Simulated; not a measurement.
# InNi2SbO6: which magnetic order is lowest

Does InNi2SbO6 prefer parallel or opposed moments?

Calculated with an electronic-structure code; PBE with U = 6 eV on Ni d; plane-wave spin-polarised DFT, collinear, default PAW files, self-consistent single point.

The experiments to compare with:

For Ni2InSbO6, corundum-related ordered chiral polar structure (bulk crystal), “Field-induced magnetic structures in the chiral polar antiferromagnet Ni2InSbO6” (2023, arxiv:2307.09082) quotes earlier work: moment (ordered Ni2+ moment in the helical phase) 1.89 μB [Literature value from earlier neutron diffraction; long-wavelength helical order …].

Report form: the programs' logs are mostly left out.

In doubt: warnings of the run leave room for a lower electronic state (step 2), so energies may not be the lowest and differences between runs may mislead.

## 1. The starting structure

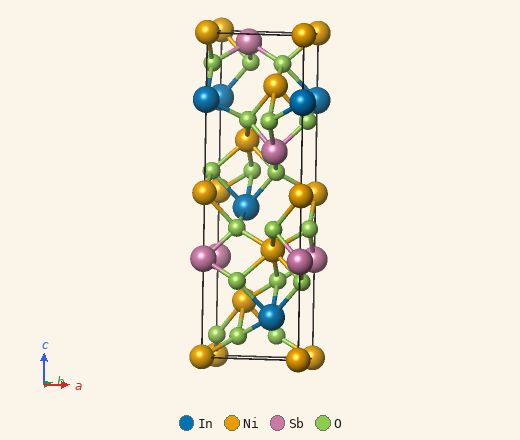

Start, viewed slightly off an axis; indium blue, nickel orange, antimony pink, oxygen green. This picture shows the conventional cell, with its axes. Bonds to atoms that aren't drawn are left out. Some periodic images of atoms are drawn too.

## 2. Start 1: ferro ++

The density is converged from the given moments; the state reached depends on that start.

All moments start parallel, the simplest order.

input.yaml reads:

```yaml
crystal:
  lattice:
    - [2.6431540372, 1.5260256949, 4.7466677741]
    - [-2.6431540372, 1.5260256949, 4.7466677741]
    - [0.0, -3.0520513898, 4.7466677741]
  atoms:
    - { symbol: In, position: [0.205683, 0.205683, 0.205683] }
    - { symbol: Ni, position: [0.998368, 0.998368, 0.998368], spin: 2.0 }
    - { symbol: Ni, position: [0.49317433, 0.49317433, 0.49317433], spin: 2.0 }
    - { symbol: Sb, position: [0.695951, 0.695951, 0.695951] }
    - { symbol: O, position: [0.786458, 0.083862, 0.412867] }
    - { symbol: O, position: [0.083862, 0.412867, 0.786458] }
    - { symbol: O, position: [0.412867, 0.786458, 0.083862] }
    - { symbol: O, position: [0.30214, 0.88285, 0.615045] }
    - { symbol: O, position: [0.88285, 0.615045, 0.30214] }
    - { symbol: O, position: [0.615045, 0.30214, 0.88285] }
magnetization:
  spin_polarized: true
kpoints:
  mp_grid: { grid: [6, 6, 6] }
hamiltonian:
  xc: pbe
  hubbard: { sites: [{ species: Ni, l: d, u_eff: 6.0 }] }
scf:
  occupations: { method: fermi_dirac, width: 0.1 }
checkpoint:
  write: ground.run
  compress: false
  write_wavefunctions: false
  write_every: 100000
```

The run is started by

```sh
> dft run input.yaml --threads 4 --pin off --max-ram 15360MiB --backend cpu --events-out ev --progress --plain --runs-dir out
```

Elapsed: 91 s, on 4 threads of Arm Neoverse V1, shared host; peak memory 2.7 GiB; 5.3 min of CPU time.

Site moment by atom:

| atom | site moment (μB) |
| --- | --- |
| In1 | 0.00 |
| Ni2 | 1.70 |
| Ni3 | 1.71 |
| Sb4 | 0.00 |
| O5 | 0.07 |
| O6 | 0.07 |
| O7 | 0.07 |
| O8 | 0.07 |
| O9 | 0.07 |
| O10 | 0.07 |

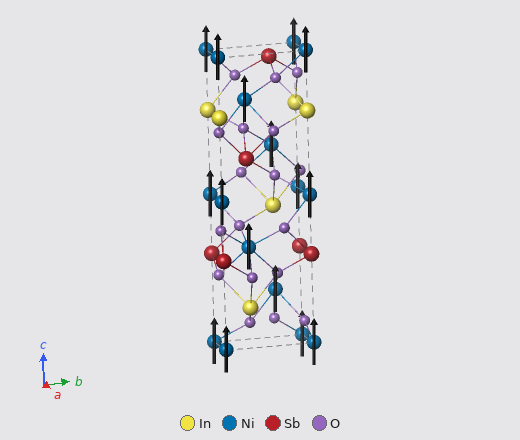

Site moment as arrows, the longest 1.71 μB. Up and down stand for the sign. Arrows give size and sign along the axis of quantisation, drawn up and down the page. Bonds to atoms that aren't drawn are left out. Some periodic images of atoms are drawn too.

The run ends ferromagnetic, with moments up to 1.71 μB.

## 3. Order 2, typed as antiferro +−

Opposed moments come next; the k mesh has the same density, so that energies compare.

The shells start from the occupation matrices of the lowest run so far, in the hope that the orders share one orbital state.

Changes to input.yaml since step 2:

```diff
@@ -8,3 +8,3 @@
     - { symbol: Ni, position: [0.998368, 0.998368, 0.998368], spin: 2.0 }
-    - { symbol: Ni, position: [0.49317433, 0.49317433, 0.49317433], spin: 2.0 }
+    - { symbol: Ni, position: [0.49317433, 0.49317433, 0.49317433], spin: -2.0 }
     - { symbol: Sb, position: [0.695951, 0.695951, 0.695951] }
@@ -22,5 +22,38 @@
   xc: pbe
-  hubbard: { sites: [{ species: Ni, l: d, u_eff: 6.0 }] }
+  hubbard:
+    occupation_matrices:
+      a1_more:
+        matrix:
+          - [0.9969, 0.0, 0.0, 0.0, 0.0]
+          - [0.0, 0.9972, 0.0, 0.0003, -0.0004]
+          - [0.0, 0.0, 0.9972, -0.0004, -0.0003]
+          - [0.0, 0.0003, -0.0004, 0.9975, 0.0]
+          - [0.0, -0.0004, -0.0003, 0.0, 0.9975]
+      a1_less:
+        matrix:
+          - [0.9943, 0.0, 0.0, 0.0, 0.0]
+          - [0.0, 0.441, 0.0, 0.4014, -0.0915]
+          - [0.0, 0.0, 0.441, -0.0915, -0.4014]
+          - [0.0, 0.4014, -0.0915, 0.69, 0.0]
+          - [0.0, -0.0915, -0.4014, 0.0, 0.69]
+      a2_more:
+        matrix:
+          - [0.9974, 0.0, 0.0, 0.0, 0.0]
+          - [0.0, 0.9975, 0.0, -0.0005, -0.0005]
+          - [0.0, 0.0, 0.9975, -0.0005, 0.0005]
+          - [0.0, -0.0005, -0.0005, 0.9969, 0.0]
+          - [0.0, -0.0005, 0.0005, 0.0, 0.9969]
+      a2_less:
+        matrix:
+          - [0.9954, 0.0, 0.0, 0.0, 0.0]
+          - [0.0, 0.421, 0.0, -0.4061, -0.049]
+          - [0.0, 0.0, 0.421, -0.049, 0.4061]
+          - [0.0, -0.4061, -0.049, 0.7049, 0.0]
+          - [0.0, -0.049, 0.4061, 0.0, 0.7049]
+    sites:
+      - { site: 1, l: d, u_eff: 6.0, starting_ns: [{ spin: up, occupation_matrix: a1_more }, { spin: down, occupation_matrix: a1_less }] }
+      - { site: 2, l: d, u_eff: 6.0, starting_ns: [{ spin: up, occupation_matrix: a2_less }, { spin: down, occupation_matrix: a2_more }] }
 scf:
   occupations: { method: fermi_dirac, width: 0.1 }
+  lower_state_search: "off"
 checkpoint:
```

Run time: 37 s. Hardware: 4 threads; peak memory 0.86 GiB; 2.4 min of CPU time.

Site moment by atom:

| atom | site moment (μB) |
| --- | --- |
| In1 | 0.00 |
| Ni2 | 1.69 |
| Ni3 | -1.70 |
| Sb4 | 0.00 |
| O5 | 0.01 |
| O6 | 0.01 |
| O7 | 0.01 |
| O8 | 0.00 |
| O9 | 0.00 |
| O10 | 0.00 |

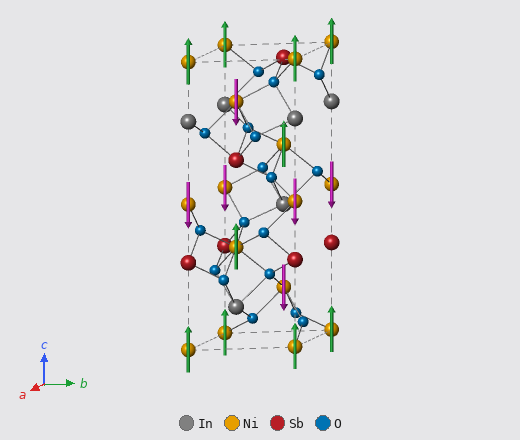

Site moment as arrows, the longest 1.70 μB. Up and down stand for the sign. Arrows give size and sign along the axis of quantisation, drawn up and down the page. The two directions have two colours. Bonds to atoms that aren't drawn are left out. Some periodic images of atoms are drawn too.

The run ends antiferromagnetic, with moments up to 1.70 μB, 4.37 meV an atom below the first run in free energy.

## 4. Start 3: antiferro q=(0,1/2,1/2) +−−+

Wavevectors q are in fractions of the reciprocal vectors of the first cell as typed.

The shells start from the occupation matrices of the lowest run so far, in the hope that the orders share one orbital state.

The cell is doubled to 20 atoms to hold this order.

input.yaml reads:

```yaml
crystal:
  lattice:
    - [2.6431540372, 1.5260256949, 4.7466677741]
    - [-5.2863080744, 3.0520513898, 9.4933355482]
    - [-2.6431540372, -1.5260256949, 9.4933355482]
  atoms:
    - { symbol: In, position: [0.205683, 0.0, 0.205683] }
    - { symbol: In, position: [0.205683, 0.5, 0.205683] }
    - { symbol: Ni, position: [0.998368, 0.0, 0.998368], spin: 2.0 }
    - { symbol: Ni, position: [0.998368, 0.5, 0.998368], spin: -2.0 }
    - { symbol: Ni, position: [0.49317433, 0.0, 0.49317433], spin: -2.0 }
    - { symbol: Ni, position: [0.49317433, 0.5, 0.49317433], spin: 2.0 }
    - { symbol: Sb, position: [0.695951, 0.0, 0.695951] }
    - { symbol: Sb, position: [0.695951, 0.5, 0.695951] }
    - { symbol: O, position: [0.786458, 0.8354975, 0.412867] }
    - { symbol: O, position: [0.786458, 0.3354975, 0.412867] }
    - { symbol: O, position: [0.083862, 0.8132045, 0.786458] }
    - { symbol: O, position: [0.083862, 0.3132045, 0.786458] }
    - { symbol: O, position: [0.412867, 0.351298, 0.083862] }
    - { symbol: O, position: [0.412867, 0.851298, 0.083862] }
    - { symbol: O, position: [0.30214, 0.1339025, 0.615045] }
    - { symbol: O, position: [0.30214, 0.6339025, 0.615045] }
    - { symbol: O, position: [0.88285, 0.1564525, 0.30214] }
    - { symbol: O, position: [0.88285, 0.6564525, 0.30214] }
    - { symbol: O, position: [0.615045, 0.709645, 0.88285] }
    - { symbol: O, position: [0.615045, 0.209645, 0.88285] }
magnetization:
  spin_polarized: true
kpoints:
  mp_grid: { grid: [6, 3, 6] }
hamiltonian:
  xc: pbe
  hubbard:
    occupation_matrices:
      a1_more:
        matrix:
          - [0.9965, 0.0, 0.0, 0.0, 0.0]
          - [0.0, 0.9967, 0.0, 0.0006, -0.0001]
          - [0.0, 0.0, 0.9967, -0.0001, -0.0006]
          - [0.0, 0.0006, -0.0001, 0.9968, 0.0]
          - [0.0, -0.0001, -0.0006, 0.0, 0.9968]
      a1_less:
        matrix:
          - [0.9949, 0.0, 0.0, 0.0, 0.0]
          - [0.0, 0.4456, 0.0, 0.4024, -0.0803]
          - [0.0, 0.0, 0.4456, -0.0803, -0.4024]
          - [0.0, 0.4024, -0.0803, 0.6902, 0.0]
          - [0.0, -0.0803, -0.4024, 0.0, 0.6902]
      a2_more:
        matrix:
          - [0.9971, 0.0, 0.0, 0.0, 0.0]
          - [0.0, 0.9972, 0.0, -0.0008, -0.0003]
          - [0.0, 0.0, 0.9972, -0.0003, 0.0008]
          - [0.0, -0.0008, -0.0003, 0.9965, 0.0]
          - [0.0, -0.0003, 0.0008, 0.0, 0.9965]
      a2_less:
        matrix:
          - [0.9957, 0.0, 0.0, 0.0, 0.0]
          - [0.0, 0.4247, 0.0, -0.4053, -0.034]
          - [0.0, 0.0, 0.4247, -0.034, 0.4053]
          - [0.0, -0.4053, -0.034, 0.7066, 0.0]
          - [0.0, -0.034, 0.4053, 0.0, 0.7066]
    sites:
      - { site: 2, l: d, u_eff: 6.0, starting_ns: [{ spin: up, occupation_matrix: a1_more }, { spin: down, occupation_matrix: a1_less }] }
      - { site: 3, l: d, u_eff: 6.0, starting_ns: [{ spin: up, occupation_matrix: a1_less }, { spin: down, occupation_matrix: a1_more }] }
      - { site: 4, l: d, u_eff: 6.0, starting_ns: [{ spin: up, occupation_matrix: a2_less }, { spin: down, occupation_matrix: a2_more }] }
      - { site: 5, l: d, u_eff: 6.0, starting_ns: [{ spin: up, occupation_matrix: a2_more }, { spin: down, occupation_matrix: a2_less }] }
scf:
  occupations: { method: fermi_dirac, width: 0.1 }
  lower_state_search: "off"
checkpoint:
  write: ground.run
  compress: false
  write_wavefunctions: false
  write_every: 100000
```

Run time: 2 min. Hardware: 4 threads; peak memory 2.5 GiB.

Site moment by atom:

| atom | site moment (μB) |
| --- | --- |
| In1 | 0.00 |
| In2 | 0.00 |
| Ni3 | 1.70 |
| Ni4 | -1.70 |
| Ni5 | -1.71 |
| Ni6 | 1.71 |
| Sb7 | 0.00 |
| Sb8 | 0.00 |
| O9 | 0.01 |
| O10 | -0.01 |
| O11 | -0.06 |
| O12 | 0.06 |
| O13 | -0.06 |
| O14 | 0.06 |
| O15 | 0.00 |
| O16 | 0.00 |
| O17 | -0.06 |
| O18 | 0.06 |
| O19 | -0.07 |
| O20 | 0.07 |

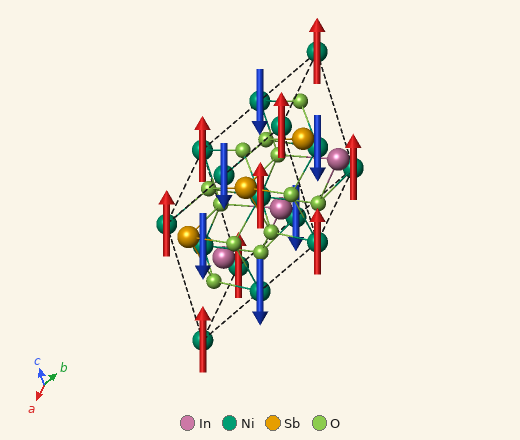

Site moment as arrows, the longest 1.71 μB. Up and down stand for the sign. Arrows give size and sign along the axis of quantisation, drawn up and down the page. The two directions have two colours. Bonds to atoms that aren't drawn are left out. Some periodic images of atoms are drawn too.

The run ends antiferromagnetic, with moments up to 1.71 μB, 1.65 meV an atom below the first run in free energy.

## 5. Start 4: antiferro q=(0,1/2,1/2) +−+−

A self-consistent run from these starting moments shows which magnetic state they lead to.

The shells start from the occupation matrices of the lowest run so far, in the hope that the orders share one orbital state.

This order needs a doubled cell of 20 atoms.

Changes to input.yaml since step 4:

```diff
@@ -10,4 +10,4 @@
     - { symbol: Ni, position: [0.998368, 0.5, 0.998368], spin: -2.0 }
-    - { symbol: Ni, position: [0.49317433, 0.0, 0.49317433], spin: -2.0 }
-    - { symbol: Ni, position: [0.49317433, 0.5, 0.49317433], spin: 2.0 }
+    - { symbol: Ni, position: [0.49317433, 0.0, 0.49317433], spin: 2.0 }
+    - { symbol: Ni, position: [0.49317433, 0.5, 0.49317433], spin: -2.0 }
     - { symbol: Sb, position: [0.695951, 0.0, 0.695951] }
@@ -65,4 +65,4 @@
       - { site: 3, l: d, u_eff: 6.0, starting_ns: [{ spin: up, occupation_matrix: a1_less }, { spin: down, occupation_matrix: a1_more }] }
-      - { site: 4, l: d, u_eff: 6.0, starting_ns: [{ spin: up, occupation_matrix: a2_less }, { spin: down, occupation_matrix: a2_more }] }
-      - { site: 5, l: d, u_eff: 6.0, starting_ns: [{ spin: up, occupation_matrix: a2_more }, { spin: down, occupation_matrix: a2_less }] }
+      - { site: 4, l: d, u_eff: 6.0, starting_ns: [{ spin: up, occupation_matrix: a2_more }, { spin: down, occupation_matrix: a2_less }] }
+      - { site: 5, l: d, u_eff: 6.0, starting_ns: [{ spin: up, occupation_matrix: a2_less }, { spin: down, occupation_matrix: a2_more }] }
 scf:
```

Run time: 2.2 min. Hardware: 4 threads; peak memory 2.5 GiB.

The run ends antiferromagnetic, with moments up to 1.70 μB, 2.99 meV an atom below the first run in free energy.

## 6. Order 5, typed as antiferro q=(1/2,1/2,1/2) +−+−

The shells start from the occupation matrices of the lowest run so far, in the hope that the orders share one orbital state.

The cell is doubled to 20 atoms to hold this order.

This run holds the same structure in another cell (a 5.643 → 11.286 Å, b 11.286 → 9.972 Å, α 27.9 → 30.7°, β 50.6 → 27.9°, γ 55.9 → 27.9°).

input.yaml, the sections that differ from step 5:

```yaml
crystal:
  lattice:
    - [5.2863080744, 3.0520513898, 9.4933355482]
    - [0.0, 3.0520513898, 9.4933355482]
    - [2.6431540372, -1.5260256949, 9.4933355482]
  atoms:
    - { symbol: In, position: [0.8971585, 0.205683, 0.205683] }
    - { symbol: In, position: [0.3971585, 0.205683, 0.205683] }
    - { symbol: Ni, position: [0.500816, 0.998368, 0.998368], spin: 2.0 }
    - { symbol: Ni, position: [0.000816, 0.998368, 0.998368], spin: -2.0 }
    - { symbol: Ni, position: [0.753412835, 0.49317433, 0.49317433], spin: 2.0 }
    - { symbol: Ni, position: [0.253412835, 0.49317433, 0.49317433], spin: -2.0 }
    - { symbol: Sb, position: [0.6520245, 0.695951, 0.695951] }
    - { symbol: Sb, position: [0.1520245, 0.695951, 0.695951] }
    - { symbol: O, position: [0.1448645, 0.083862, 0.412867] }
    - { symbol: O, position: [0.6448645, 0.083862, 0.412867] }
    - { symbol: O, position: [0.4422685, 0.412867, 0.786458] }
    - { symbol: O, position: [0.9422685, 0.412867, 0.786458] }
    - { symbol: O, position: [0.7712735, 0.786458, 0.083862] }
    - { symbol: O, position: [0.2712735, 0.786458, 0.083862] }
    - { symbol: O, position: [0.4021225, 0.88285, 0.615045] }
    - { symbol: O, position: [0.9021225, 0.88285, 0.615045] }
    - { symbol: O, position: [0.9828325, 0.615045, 0.30214] }
    - { symbol: O, position: [0.4828325, 0.615045, 0.30214] }
    - { symbol: O, position: [0.7150275, 0.30214, 0.88285] }
    - { symbol: O, position: [0.2150275, 0.30214, 0.88285] }
kpoints:
  mp_grid: { grid: [3, 6, 6] }
# magnetization, hamiltonian, scf, checkpoint: as in step 5
```

It took 39 s on 4 threads; peak memory 1.4 GiB.

The run ends antiferromagnetic, with moments up to 1.70 μB, 3.17 meV an atom below the first run in free energy.

## 7. Start 6: ferro ++

An open shell under U can end in several orbital states, so this order is run again from the occupation matrices of the lowest run so far.

input.yaml reads:

```yaml
crystal:
  lattice:
    - [2.6431540372, 1.5260256949, 4.7466677741]
    - [-2.6431540372, 1.5260256949, 4.7466677741]
    - [0.0, -3.0520513898, 4.7466677741]
  atoms:
    - { symbol: In, position: [0.205683, 0.205683, 0.205683] }
    - { symbol: Ni, position: [0.998368, 0.998368, 0.998368], spin: 2.0 }
    - { symbol: Ni, position: [0.49317433, 0.49317433, 0.49317433], spin: 2.0 }
    - { symbol: Sb, position: [0.695951, 0.695951, 0.695951] }
    - { symbol: O, position: [0.786458, 0.083862, 0.412867] }
    - { symbol: O, position: [0.083862, 0.412867, 0.786458] }
    - { symbol: O, position: [0.412867, 0.786458, 0.083862] }
    - { symbol: O, position: [0.30214, 0.88285, 0.615045] }
    - { symbol: O, position: [0.88285, 0.615045, 0.30214] }
    - { symbol: O, position: [0.615045, 0.30214, 0.88285] }
magnetization:
  spin_polarized: true
kpoints:
  mp_grid: { grid: [6, 6, 6] }
hamiltonian:
  xc: pbe
  hubbard:
    occupation_matrices:
      a1_more:
        matrix:
          - [0.9965, 0.0, 0.0, 0.0, 0.0]
          - [0.0, 0.9967, 0.0, 0.0006, -0.0001]
          - [0.0, 0.0, 0.9967, -0.0001, -0.0006]
          - [0.0, 0.0006, -0.0001, 0.9968, 0.0]
          - [0.0, -0.0001, -0.0006, 0.0, 0.9968]
      a1_less:
        matrix:
          - [0.9949, 0.0, 0.0, 0.0, 0.0]
          - [0.0, 0.4456, 0.0, 0.4024, -0.0803]
          - [0.0, 0.0, 0.4456, -0.0803, -0.4024]
          - [0.0, 0.4024, -0.0803, 0.6902, 0.0]
          - [0.0, -0.0803, -0.4024, 0.0, 0.6902]
      a2_more:
        matrix:
          - [0.9971, 0.0, 0.0, 0.0, 0.0]
          - [0.0, 0.9972, 0.0, -0.0008, -0.0003]
          - [0.0, 0.0, 0.9972, -0.0003, 0.0008]
          - [0.0, -0.0008, -0.0003, 0.9965, 0.0]
          - [0.0, -0.0003, 0.0008, 0.0, 0.9965]
      a2_less:
        matrix:
          - [0.9957, 0.0, 0.0, 0.0, 0.0]
          - [0.0, 0.4247, 0.0, -0.4053, -0.034]
          - [0.0, 0.0, 0.4247, -0.034, 0.4053]
          - [0.0, -0.4053, -0.034, 0.7066, 0.0]
          - [0.0, -0.034, 0.4053, 0.0, 0.7066]
    sites:
      - { site: 1, l: d, u_eff: 6.0, starting_ns: [{ spin: up, occupation_matrix: a1_more }, { spin: down, occupation_matrix: a1_less }] }
      - { site: 2, l: d, u_eff: 6.0, starting_ns: [{ spin: up, occupation_matrix: a2_more }, { spin: down, occupation_matrix: a2_less }] }
scf:
  occupations: { method: fermi_dirac, width: 0.1 }
  lower_state_search: "off"
checkpoint:
  write: ground.run
  compress: false
  write_wavefunctions: false
  write_every: 100000
```

It took 38 s on 4 threads; peak memory 0.84 GiB; 2.3 min of CPU time.

The run ends ferromagnetic, with moments up to 1.71 μB.

It ends on the same state as the earlier run of this order.

## 8. Energies of the orders

Lowest of the starts tried; no proof of the ground state. Ranking, by row:

| typed order | final state | order kept | energy over the lowest (meV an atom) | energy (meV a magnetic atom) | largest moment (μB) | net moment (μB a cell) | atoms |
| --- | --- | --- | --- | --- | --- | --- | --- |
| antiferro +- | antiferromagnetic | yes | 0 | 0 | 1.696 | 0 | 10 |
| antiferro q=(1/2,1/2,1/2) +-+- | antiferromagnetic | yes | 1.203 | 6.014 | 1.702 | 0 | 20 |
| antiferro q=(0,1/2,1/2) +-+- | antiferromagnetic | yes | 1.38 | 6.899 | 1.702 | 0 | 20 |
| antiferro q=(0,1/2,1/2) +--+ | antiferromagnetic | yes | 2.727 | 13.63 | 1.707 | 0 | 20 |
| ferro ++ | ferromagnetic | yes | 4.374 | 21.87 | 1.713 | 4 | 10 |

## 9. Do the couplings give these energies?

Couplings from a run on the lowest state (constrained moments), for some of the shells:

| pair | distance (Å) | mean J (meV) | range within the shell (meV) |
| --- | --- | --- | --- |
| Ni–Ni | 3.82 | -1.16 | 0 |
| Ni–Ni | 3.91 | -2.61 | 0 |
| Ni–Ni | 5.29 | -0.0132 | 0.046 |
| Ni–Ni | 5.64 | -0.0590 | 0.079 |
| Ni–Ni | 6.52 | -0.0632 | 0 |
| Ni–Ni | 6.58 | -1.9e-4 | 0 |
| Ni–Ni | 7.05 | -0.0168 | 0 |
| Ni–Ni | 7.19 | -8.5e-4 | 0 |

With E = −Σ J e·e over ordered pairs, summed pair by pair out to 11.64 Å, the orders cost (meV a magnetic atom):

| typed order | self-consistent | from the couplings |
| --- | --- | --- |
| antiferro +- | 0.0 | 0.0 |
| antiferro q=(1/2,1/2,1/2) +-+- | 6.0 | 6.8 |
| antiferro q=(0,1/2,1/2) +-+- | 6.9 | 7.3 |
| antiferro q=(0,1/2,1/2) +--+ | 13.6 | 14.4 |
| ferro ++ | 21.9 | 23.0 |

## 10. Summary of results

| Item | Value |
| --- | --- |
| lowest state found | antiferromagnetic (typed antiferro +−) |
| largest site moment in that state | 1.70 μB |
| net moment a cell in that state | 0 μB |
| next state | antiferromagnetic, 6.01 meV a magnetic atom higher |

What this shows: Of the runs that finished, the antiferromagnetic state from the start «antiferro +−» lies lowest, with moments up to 1.70 μB, 6.0 meV a magnetic atom below the next, another antiferromagnetic state. The moments on Ni change by no more than 2 % between the orders, so they keep their size. The couplings rank the orders as the self-consistent runs do; the largest miss is 1.12 meV, on an order at 21.9 meV.

Caveats: Only the starts of this study were tried, which is no proof of the ground state: further patterns and wavevectors are not in the ranking. Computed site moments are spin alone, inside a sphere; measured ones hold the orbital part as well. The cell is a computed entry of a database, at its computed volume; whether it is the phase that this substance takes at low temperature was not checked, so the results belong to this structure alone. The program's own search for lower states was off in the run that this rests on.

Comparison with the measured values:

| quantity | measured | PBE with U = 6 eV on Ni d |
| --- | --- | --- |
| moment (Ni) (μB) | 1.89 | 1.70 (-10.2 %) |

Measured values from arxiv:2307.09082 (2023).

How well it matches: The moment is off by -10.2 %. No cell relaxation is part of this session.

[Logs and program files are shortened in this print: banners, set-up blocks, solver, clock and traceback lines can be left out without a mark of their own.]

[Logs are printed without paths, hosts, clocks, repeated set-up lines and the standing remarks that a program may print on its own settings, such as how far it seeks lower states.]

[Hosts, paths, dates, database ids (printed as entryN), source tags and the programs' standing remarks are cut or masked in the printed files.]

[Where a cell is said to come from a database of computed structures, the database is the Materials Project.]
